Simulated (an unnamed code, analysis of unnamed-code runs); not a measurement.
# V_K (−1) in a 54-atom cell of K2TiF6 (P-3m1), part 2 of 2

One charge state (−1) of a vacancy in K2TiF6 (P-3m1), run in a cell of 54 host atoms with 1 K taken out.

unnamed code; plane-wave PAW DFT, r2SCAN; relaxation and single points of a defect supercell at fixed charge in a uniform background.

So far: The structure; Geometry, r2SCAN.

### Step 3. Levels and charges at this geometry

Level of this step: plane-wave PAW DFT, r2SCAN; single point of a charged defect supercell on the structure relaxed with r2SCAN (unnamed code).

This run also reports how far each state near the gap is spread.

qm1.point/input.yaml

```yaml
crystal:
  checkpoint: "../qm1.relax_smeared.run"
  host: checkpoint
total_charge: -1
basis:
  ecutwfc: 500
  xc_grid: 2
hamiltonian:
  xc: r2scan
kpoints:
  mp_grid: { grid: [1, 1, 1] }
scf:
  occupations: { method: fermi_dirac, width: 0.01 }
  max_iter: 100
output:
  forces: true
  eigenvalues: true
  charged_corrections:
    epsilon: [2.35, 2.35, 2.3]
    static_epsilon: [9.46, 9.46, 10.69]
    defect_position: [0.666667, 0.666667, 0.649864]
  eigenstates: { localisation: true }
  populations: true
  band_densities: [{ bands: [v1, v1] }, { bands: [c1, c1] }]
  write_density: true
  write_potential: true
  volumetric_format: npy
  elf: true
checkpoint:
  read: "../qm1.relax_smeared.run"
  write: "../qm1.point.run"
  compress: false
  write_wavefunctions: false
  write_every: 100000
```

On the command line:

```sh
> dft run input.yaml --threads 4 --pin off --max-ram 7536MiB --backend cpu --events-out ev --progress --plain --runs-dir out
```

Numbers of over 12 decimals in the logs are rounded to 6 here.

The log of the run:

```text
[...]
crystal.checkpoint: the structure is that of <dir>, a `relax` run, at its step 6: its result, under r2scan at a charge of -1 e; 53 atoms read, 0 with a starting moment; crystal.structure_sha256 for this input is
[...]
Crystal: 53 atoms, lattice volume = 777.384 Å³
Basis set: ecut = 500 eV, 19725 PW (Γ), exchange–correlation on 150×150×144 points (8 copies of the dense FFT grid, shifted against one another)
Bands: 265, of which v1, the nominal top of the filled ones, is band 212 counted from 1 (211 counted from 0)
Symmetry: 1 space group operations
[...]
k-points: 1
[...]
SCF iter   1: F=—  HF=-61222.517429 eV  |F-HF|=—  |Δ(HF+E_count)|=         —  Δρ=9.05e-7  dr2=6.14e-9  dr2_τ=5.20e-10  ethr=4.59e-12  ⟨swp⟩=3.0  Hψ=674  notcnv=0
[...]
SCF iter   2: F=-61222.517429 eV  HF=-61222.517429 eV  |F-HF|=3.59e-9  |Δ(HF+E_count)|=   3.65e-9  Δρ=5.62e-7  dr2=3.00e-9  dr2_τ=1.91e-10  ethr=1.45e-12  ⟨swp⟩=6.0  Hψ=1116  notcnv=0
SCF 1 converged in 2 iterations: F = -61222.517429 eV  dr2 = 3.00e-9
[...]
WARN: The input density's exchange-correlation potential varies sharply where the density is thin. Do not read a vacuum level from v_tot or v_xc, or from such a field of the output density. [...]
SCF converged after 2 iterations
Free energy (F): -61222.517429 eV
[...]
Internal energy: -61222.517429 eV  (E = F + TS)
E sigma→0 (E₀):  -61222.517429 eV
Fermi energy:    3.564693 eV
[...]
--- Forces (eV/Å), atoms counted from 1 ---
  atom   1  K     -0.00064171    -0.00042033    -0.00000825
  atom   2  K     -0.00038555     0.00041783     0.00009873
  [... 12 atoms left out ...]
  atom  15  F     -0.00023112    -0.00004611    -0.00030070
  [... 21 atoms left out ...]
  atom  37  F      0.00075985     0.00046577    -0.00091835
  [... 3 atoms left out ...]
  atom  41  F     -0.00139127     0.00082204    -0.00090350
  [... 2 atoms left out ...]
  atom  44  F      0.00000201    -0.00140758    -0.00104440
  [... 1 atom left out ...]
  atom  46  F      0.00013510     0.00069266    -0.00031459
  atom  47  F     -0.00031867     0.00024560    -0.00084968
  [... 1 atom left out ...]
  atom  49  F     -0.00070715    -0.00042879    -0.00113275
  atom  50  F     -0.00087286    -0.00031090    -0.00050936
  atom  51  F      0.00022712    -0.00043419    -0.00087774
  atom  52  F      0.00019736    -0.00038384    -0.00036973
  [... 1 atom left out ...]
  max |Σ_I F_I| component: 1.17e-3 eV/Å
[...]
F Makov-Payne    = n/a  (the rows are of the electrons' constant alone; dft place-levels tells what screens the charge)
[...]
--- Band table (eV) ---
[...]
--- Löwdin populations: 53 sites ---
  site symbol       q [e]
     0      K      8.1593
     1      K      8.1593
  [... 12 atoms left out ...]
    14      F      7.5134
  [... 21 atoms left out ...]
    36      F      7.5095
  [... 3 atoms left out ...]
    40      F      7.5094
  [... 2 atoms left out ...]
    43      F      7.5094
  [... 1 atom left out ...]
    45      F      7.5148
    46      F      7.5149
  [... 1 atom left out ...]
    48      F      7.5148
    49      F      7.5148
    50      F      7.5149
    51      F      7.5148
  [... 1 atom left out ...]
  spilling = 0.002774 (of n_electrons = 424.000000)
--- Band densities, each state counted as filled ---
  window                                       electrons  max residual (eV)  cut levels
  bands: [v1, v1]                               2.000000             1.2e-9           0
  bands: [c1, c1]                               2.000000             4.2e-6           0
```

Run time: 8.1 s. Hardware: 4 threads of Arm Neoverse V1, shared host; peak memory 1.4 GiB.

States next to the filling edge at the first k-point, on the run's own zero (eigenstates.tsv). The participation number counts the atoms that a state is spread over, of 53; bands count from 0.

| spin | band | energy (eV) | occupation | participation | largest share on | share |
| --- | --- | --- | --- | --- | --- | --- |
| both | 206 | 0.751 | 2.00 | 15.7 | F17 | 0.13 |
| both | 207 | 0.751 | 2.00 | 15.7 | F12 | 0.13 |
| both | 208 | 0.766 | 2.00 | 13.9 | F48 | 0.13 |
| both | 209 | 0.832 | 2.00 | 15.0 | F14 | 0.12 |
| both | 210 | 0.832 | 2.00 | 15.0 | F12 | 0.13 |
| both | 211 | 0.844 | 2.00 | 27.0 | F12 | 0.05 |
| both | 212 | 6.281 | 0.00 | 5.8 | Ti9 | 0.24 |
| both | 213 | 6.318 | 0.00 | 4.6 | Ti9 | 0.36 |
| both | 214 | 6.319 | 0.00 | 4.6 | Ti8 | 0.34 |
| both | 215 | 6.358 | 0.00 | 6.3 | Ti9 | 0.24 |
| both | 216 | 6.358 | 0.00 | 6.3 | Ti8 | 0.24 |

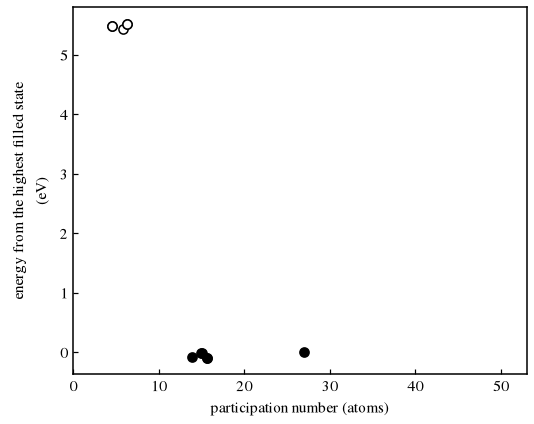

States next to the filling edge at the first k-point: energy against spread. Filled marks are occupied, open marks empty.

Under r2SCAN at the zone centre alone, the highest filled state is spread over 27 of 53 atoms, and the lowest empty one, 5.44 eV above it, is spread over 6 of 53 atoms.

Löwdin populations of the atoms near the centre, and their excess over far atoms of the same element, which can also hold differences between inequivalent host sites (the log counts sites from 0):

| atom | distance from the centre (Å) | electrons | excess |
| --- | --- | --- | --- |
| F37 | 2.86 | 7.509 | -0.026 |
| F41 | 2.86 | 7.509 | -0.026 |
| F44 | 2.86 | 7.509 | -0.026 |
| F52 | 2.96 | 7.515 | -0.021 |
| F49 | 2.96 | 7.515 | -0.021 |
| F46 | 2.96 | 7.515 | -0.021 |
| F50 | 2.96 | 7.515 | -0.021 |
| F47 | 2.96 | 7.515 | -0.021 |

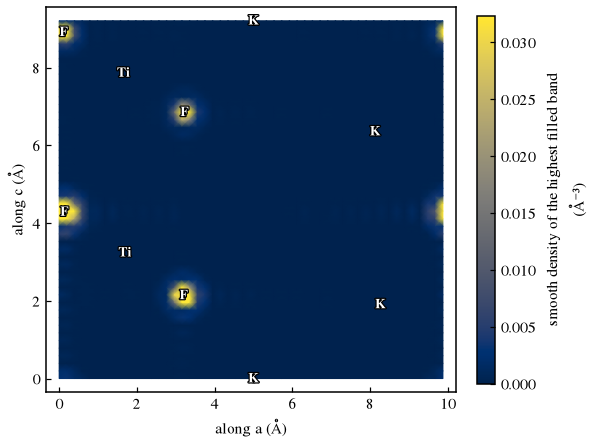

Smooth density of the highest filled band in the ac plane at fractional y = 0.667, through the centre, with atoms of K and Ti and F within 0.45 Å of it.

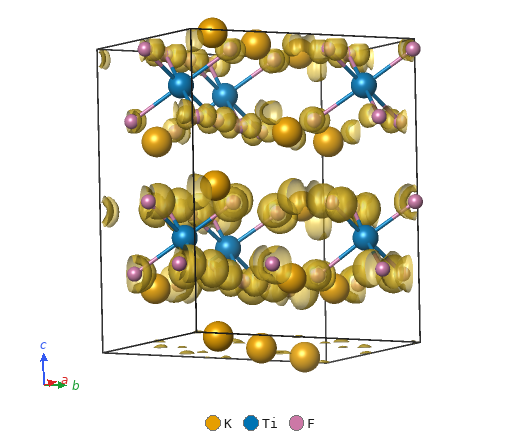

Surface of smooth density of the highest filled band = 0.015 Å⁻³, which holds about 70 % of the integral of its size.

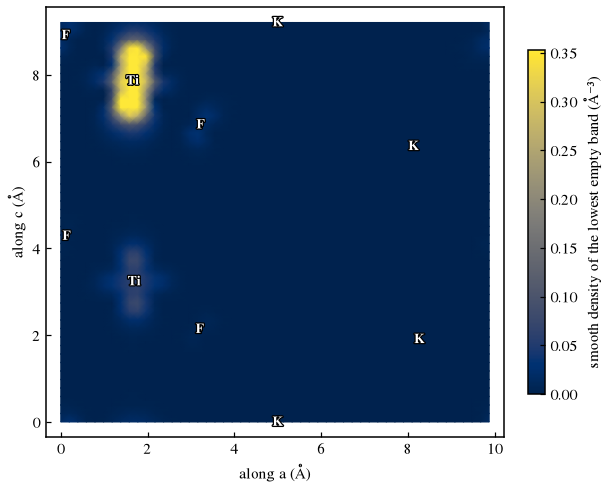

Smooth density of the lowest empty band in the ac plane at fractional y = 0.667, through the centre, with atoms of K and Ti and F within 0.45 Å of it.

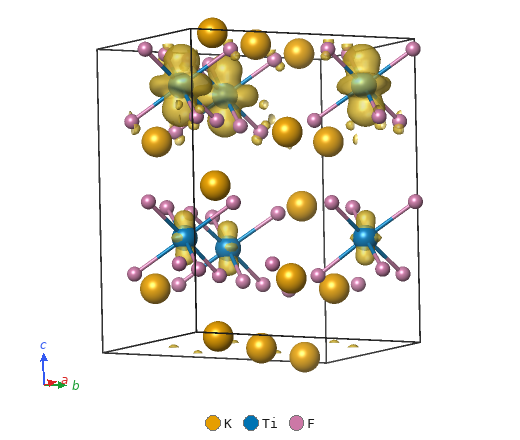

Surface of smooth density of the lowest empty band = 0.036 Å⁻³, which holds about 70 % of the integral of its size.

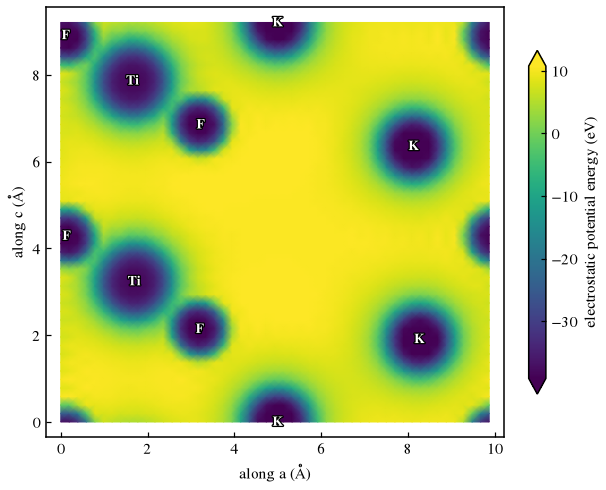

Electrostatic potential energy in the ac plane at fractional y = 0.667, through the centre, with atoms of K and Ti and F within 0.45 Å of it. With pseudopotentials it is smooth inside the atoms' cores, unlike the true potential.

From the caveats of place-levels on the r2SCAN run of this state at the zone centre alone, each cut to its opening words:

- charge −1: it parts from the run at its places by a charge that spreads by about 3.5 Å along one vector (1.5 Å or more is wide), by its potential at epsilon [2.35, 2.35, [...]
- charge −1: its only k-point is the zone centre, where a defect's energies can be off by tenths of an eV or more
- charge −1: its alignment with the host at atomic sites is doubtful: the mean over the far sites moves by -0.0546 eV from their farther parts to their nearer, more than [...]
- charge −1: the far atoms show a dipole or second moment of the defect's charge, for which the correction takes or leaves out 0.078 eV: further moments aren't read, and [...]
- charge −1: its displacements don't fall off away from the defect: farther atoms stand 0.052 Å off the host's places

### Step 4. Results

```yaml
charge: −1
total_moment: none, the run has no spin polarisation
energy_gained_in_the_first_finished_relaxation_of_this_state_as_set_up: 0.80 eV, from the randomly displaced start
largest_displacement_from_the_ideal_sites: 0.19 Å
atoms_nearest_to_the_centre: F 2.86, F 2.86, F 2.86, F 2.96, F 2.96, F 2.96, F 2.96, F 2.96, F 2.97 Å
highest_filled_state_at_the_first_k_point: spread over 27 of 53 atoms
lowest_empty_state_at_the_first_k_point: 5.44 eV above it, spread over 6 of 53 atoms
```

What this shows: At charge −1 the cell relaxes by 0.80 eV from its start (a figure that depends in part on that start) in its first finished relaxation; after the last one (r2SCAN) atoms stand up to 0.19 Å from the ideal sites; at the first k-point the highest filled state is spread over 27 of 53 atoms and the lowest empty one lies 5.44 eV above it. place-levels (r2SCAN) holds charge −1 at 0 μB, and puts (0/−1) at 0.23 eV above the valence top, with a gap of 5.47 eV. The energy fell by 0.795 eV from the randomly displaced start; against the sites as typed, K30 ends farthest off, by 0.19 Å. Against a neutral run at the same places, place-levels reads the difference in charge as wide (3.45 Å where it is widest against the cell, wide from 1.48 Å); the carrier so read can be that of either run. What this leaves open: sampling at the zone centre alone can move energies of charged and open-shell states by tenths of an eV or more in cells of this size; r2SCAN makes the gap too small and tends to spread out bound carriers.

[Logs are printed without paths, hosts, clocks, repeated set-up lines and the standing remarks that a program may print on its own settings, such as how far it seeks lower states.]

[Hosts, paths, dates, database ids (printed as entryN), source tags and the programs' standing remarks are cut or masked in the printed files.]

[A defect's name tells the site on which it was built; relaxed atoms can leave that site.]

[For some hosts the program warned that the k-mesh of the response run may be too coarse for force constants and the static dielectric constant; such warnings are not shown here.]
